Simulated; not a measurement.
**HgPb$_{3}$: single-point calculation**

- system: HgPb$_{3}$ (4 atoms in the cell)
- method: DFT PBEsol, scalar-relativistic, plane waves, PAW, no spin polarisation

The structure derives from a Materials Project entry. Figures and captions count atoms from 1; the log counts them from 0 in places.

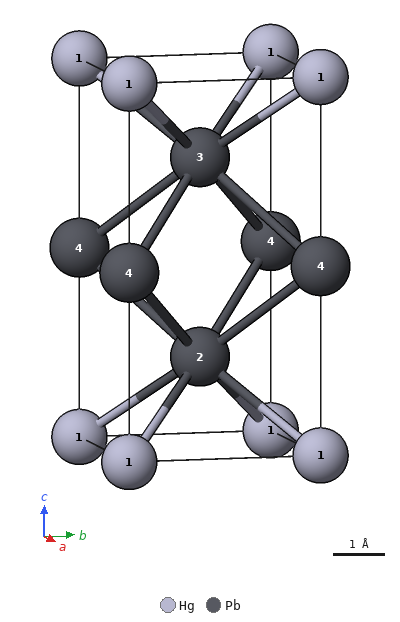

**Figure 1.** The input geometry (ball-and-stick view of the cell of the calculation, seen slightly off an axis; atoms are numbered from 1 in the order of the input).

**Results in brief**

```tsv
quantity	value
outcome	converged
space group (tolerance 0.01 Å)	P4/mmm (123)
electrons treated	62
free energy	−48932.7463 eV
Fermi energy	11.138 eV
gap on the k-point mesh	none (metallic)
pressure	−1.91 GPa
largest force (length of the vector)	0.109 eV/Å
hardware	1 thread of Arm Neoverse V1, 112 GiB of memory available, shared host
wall time	34 s
peak memory	0.47 GiB
```

**Remarks**

Spin–orbit coupling is left out, which matters for Hg and Pb.

**Input file**
```yaml
crystal:
  lattice:
    - [3.93986736, 0.0, 0.0]
    - [0.0, 3.93986736, 0.0]
    - [0.0, 0.0, 7.60846411]
  atoms:
    - { symbol: Hg, position: [0.0, 0.0, 0.0] }
    - { symbol: Pb, position: [0.5, 0.5, 0.2365449] }
    - { symbol: Pb, position: [0.5, 0.5, 0.7634551] }
    - { symbol: Pb, position: [0.0, 0.0, 0.5] }
basis:
  ecutwfc: 420
  fft_grid_basis: typed
kpoints:
  mp_grid: { grid: [8, 8, 6] }
hamiltonian:
  xc: pbesol
  pseudopotentials: { kind: paw }
scf:
  occupations: { method: gaussian, width: 0.05 }
output:
  forces: true
  stress: true
  eigenvalues: true
  bader: true
  write_density: true
  volumetric_format: npy
```

Command:
```bash
dft run input.yaml --threads 1 --pin off --max-ram 2560MiB --backend cpu --events-out ev --progress --plain --runs-dir out
```

**Log**
```
Engine: dft, aarch64-unknown-linux-gnu
Pseudopotentials: kind: paw
Pseudopotential: Hg, paw, valence charge 20, recommended cutoff 420 eV (normal), Hg.paw
Pseudopotential: Pb, paw, valence charge 14, recommended cutoff 420 eV (normal), Pb.paw
Functional definition: PBEsol
  exchange = pbesol_x
  correlation = pbesol_c
Crystal: 4 atoms, lattice volume = 118.103 Å³
Basis set: ecut = 420 eV, 2321 PW (Γ), exchange–correlation on 54×54×108 points (8 copies of the dense FFT grid, shifted against one another)
Bands: 38, of which v1, the nominal top of the filled ones, is band 31 counted from 1 (30 counted from 0)
Symmetry: 16 space group operations
Space group: P4/mmm (ITA 123), of the structure as read, at distance tolerance 4.9e-5 Å
k-points: 60 of 384
Non-local potential: Hg, projectors of the file, l = 0: 3, l = 1: 2, l = 2: 2, l = 3: 1
Non-local potential: Pb, projectors of the file, l = 0: 2, l = 1: 2, l = 2: 2, l = 3: 2
PAW form: soft (Blöchl's): semilocal exchange-correlation on the pseudo side does not see the compensation charge
PAW frozen core: Hg, regenerated for the run's functional, and the local potential with it (the file was generated under x = pbe(κ = 0.804, μ = 0.2195149727645171), c = pbe(β = 0.06672455060314922))
PAW frozen core: Pb, regenerated for the run's functional, and the local potential with it (the file was generated under x = pbe(κ = 0.804, μ = 0.2195149727645171), c = pbe(β = 0.06672455060314922))
PAW one-centre angular grid: Hg, 590 points (default); XC on 64 Gauss nodes
PAW one-centre angular grid: Pb, 590 points (default); XC on 64 Gauss nodes
Initial density: superposition of atomic densities (neutral atoms: chi_scale 0, normalization atom), corrected by the library's trained network
Initial wavefunctions: pseudopotential atomic-orbital guess
Functional: x = pbesol(κ = 0.804, μ = 0.12345679012345678), c = pbesol(β = 0.046)
SCF iter   1: F=—  HF=-48932.748858 eV  |F-HF|=—  |Δ(HF+E_count)|=         —  Δρ=2.73e-3  dr2=1.10e-2  ethr=1.77e-3  ⟨swp⟩=8.8  Hψ=10589  notcnv=0  defer=17
preconditioner: auto → Kerker (q_TF=auto, 2.450 Å⁻¹)  [metal: Δε(μ)=0.018 eV  Ē_g=14.947 eV  σ=0.050 eV  W_gap=0.20  n_scr=36 (ndim 8)  ℏωp=25.1 eV  f_vac=0.000  D(μ)=2.53/eV (n_scr^D=16)]
SCF iter   2: F=—  HF=-48932.747602 eV  |F-HF|=—  |Δ(HF+E_count)|=   1.26e-3  Δρ=1.37e-3  dr2=4.29e-3  ethr=1.77e-5  ⟨swp⟩=2.8  Hψ=4494  notcnv=0  defer=37
SCF iter   3: F=—  HF=-48932.746442 eV  |F-HF|=—  |Δ(HF+E_count)|=   1.16e-3  Δρ=3.18e-4  dr2=6.34e-4  ethr=6.93e-6  ⟨swp⟩=2.7  Hψ=3939  notcnv=0  defer=37
SCF iter   4: F=—  HF=-48932.746344 eV  |F-HF|=—  |Δ(HF+E_count)|=   9.79e-5  Δρ=1.03e-4  dr2=7.80e-5  ethr=1.02e-6  ⟨swp⟩=1.8  Hψ=2298  notcnv=0  defer=37
SCF iter   5: F=—  HF=-48932.746338 eV  |F-HF|=—  |Δ(HF+E_count)|=   5.89e-6  Δρ=3.92e-5  dr2=3.64e-6  ethr=1.26e-7  ⟨swp⟩=2.0  Hψ=2362  notcnv=0  defer=37
SCF iter   6: F=—  HF=-48932.746338 eV  |F-HF|=—  |Δ(HF+E_count)|=   3.25e-7  Δρ=1.15e-5  dr2=2.38e-7  ethr=5.87e-9  ⟨swp⟩=2.0  Hψ=3035  notcnv=0  defer=37
SCF iter   7: F=-48932.746338 eV  HF=-48932.746338 eV  |F-HF|=1.92e-8  |Δ(HF+E_count)|=   5.30e-8  Δρ=2.78e-6  dr2=2.89e-8  ethr=1.61e-10  ⟨swp⟩=9.9  Hψ=10584  notcnv=0
SCF 1 converged in 7 iterations: F = -48932.746338 eV  dr2 = 2.89e-8
  greatest PAW one-centre occupation: 1.000 electrons in one spin orbital (limit 2), on the Hg atom at site 0 (counted from 0), in its partial waves of l = 0
```

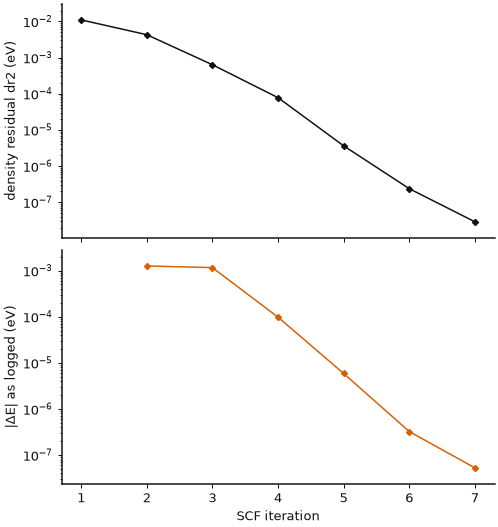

**Figure 2.** Convergence of the self-consistent field: density residual dr2 and size of the energy change against the SCF iteration. The residual falls at every step.

```
SCF converged after 7 iterations
Free energy (F): -48932.746338 eV
Harris-Foulkes:  -48932.746338 eV  (|F-HF|=1.92e-8)
Internal energy: -48932.743043 eV  (E = F + TS)
E sigma→0 (E₀):  -48932.744690 eV
Entropy (-TS):   -0.003295 eV (-0.824 meV/atom)
Fermi energy:    11.137916 eV
--- Per-component energies (eV) ---
  E_band       = -563.002396
  E_kinetic    = 1469.919478
  E_local      = -6161.315944  (includes V_loc(G=0)·N_el)
  E_nonlocal   = 1130.659643
  E_hartree    = 2553.720089
  E_xc         = -875.641460
  E_vxc        = -659.434849  (∫ρ·V_xc dr)
  E_paw        = -40567.450041  (= ΣΔE_a)
  E_vpaw       = -1450.267025  (= ΣTr[D̂ρ^β])
  E_aug_tail   = 0.001053  (compensation charges beyond the density's cutoff)
  E_ewald      = -6483.150861
  E_core_change = 0.515001  (= ΣΔE_core)
  E_smearing   = -0.003295  (= −TS)
  E_closure    = -0.000000  (closes the sum)
  Σ components = -48932.746338   (vs F -48932.746338, Δ=0.00e0)
--- Forces (eV/Å), atoms counted from 1 ---
  atom   1  Hg    -0.00000000     0.00000000     0.00000000
  atom   2  Pb     0.00000000     0.00000000    -0.10850485
  atom   3  Pb     0.00000000     0.00000000     0.10850485
  atom   4  Pb     0.00000000     0.00000000     0.00000000
  max |Σ_I F_I| component: 1.39e-17 eV/Å
--- Stress (GPa, compression-positive) ---
       -2.018089       0.000000       0.000000
        0.000000      -2.018089       0.000000
        0.000000       0.000000      -1.685890
  P = ⅓ Tr σ = -1.9074 GPa (-19.074 kbar)
--- Band table (eV; the first three rows and the last of 60) ---
  k-point 0: bands = ["-103.7918", "-52.1705", "-52.1705", "-52.1691", "-5.9349", "-5.9285", "-5.8641", "-5.8641", "-5.8626", "-5.8528", "-5.8101", "-5.8101", "-5.7720", "-5.7494", "-5.7249", "-5.6952", "-5.6281", "-5.6253", "-5.6253", "-0.1517", "2.1748", "3.0088", "4.1723", "4.3959", "4.3959", "4.4955", "4.5211", "8.1713", "11.2040", "11.2040", "11.5547", "13.4961", "13.6188", "14.2575", "14.2575", "15.0082", "15.0082", "16.1989"]
  k-point 1: bands = ["-103.7918", "-52.1705", "-52.1705", "-52.1691", "-5.9274", "-5.9253", "-5.8705", "-5.8705", "-5.8617", "-5.8546", "-5.8007", "-5.8007", "-5.7735", "-5.7707", "-5.7243", "-5.6832", "-5.6283", "-5.6283", "-5.6275", "-0.0877", "1.7619", "3.4628", "4.1723", "4.3948", "4.3948", "4.4955", "4.5381", "8.0161", "11.3006", "11.3006", "11.5099", "12.7998", "13.6391", "13.6391", "14.4069", "15.7103", "15.7103", "16.2121"]
  k-point 2: bands = ["-103.7918", "-52.1705", "-52.1705", "-52.1691", "-5.9251", "-5.8985", "-5.8798", "-5.8798", "-5.8599", "-5.8581", "-5.8115", "-5.7847", "-5.7847", "-5.7765", "-5.7231", "-5.6687", "-5.6350", "-5.6350", "-5.6264", "0.0847", "1.2217", "4.0325", "4.1723", "4.3927", "4.3927", "4.4955", "4.6257", "7.6553", "11.4882", "11.5710", "11.5710", "12.1850", "12.8933", "12.8933", "15.4549", "16.2411", "16.6625", "16.6625"]
  k-point 59: bands = ["-103.7918", "-52.1713", "-52.1713", "-52.1690", "-5.9525", "-5.9525", "-5.8761", "-5.8498", "-5.8410", "-5.8076", "-5.8076", "-5.7978", "-5.7205", "-5.7187", "-5.6825", "-5.6658", "-5.6546", "-5.6289", "-5.6289", "2.6396", "3.6250", "3.7323", "4.1528", "4.1528", "4.4734", "4.7004", "5.1385", "8.0850", "8.2837", "8.2837", "8.7500", "8.7500", "12.3066", "12.3253", "12.6572", "14.0955", "14.0955", "14.2630"]
--- Bader charges: 4 sites ---
  site symbol  charge [e]  shift [e]
     0     Hg     -0.3698     0.0000
     1     Pb      0.1906     0.0000
     2     Pb      0.1906     0.0000
     3     Pb     -0.0114     0.0000
  estimated error of the sums over rays = 3.6e-4 e
```

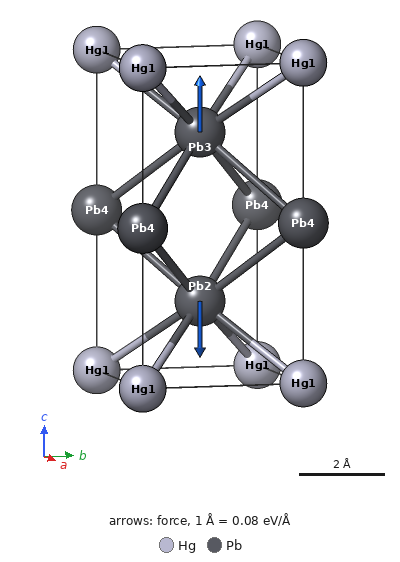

**Figure 3.** Forces on the atoms as blue arrows (ball-and-stick view of the cell of the calculation, seen slightly off an axis; atoms are numbered from 1 in the order of the input). The largest act on Pb2, Pb3 (0.11 eV/Å). The geometry is not a stationary point of this energy.
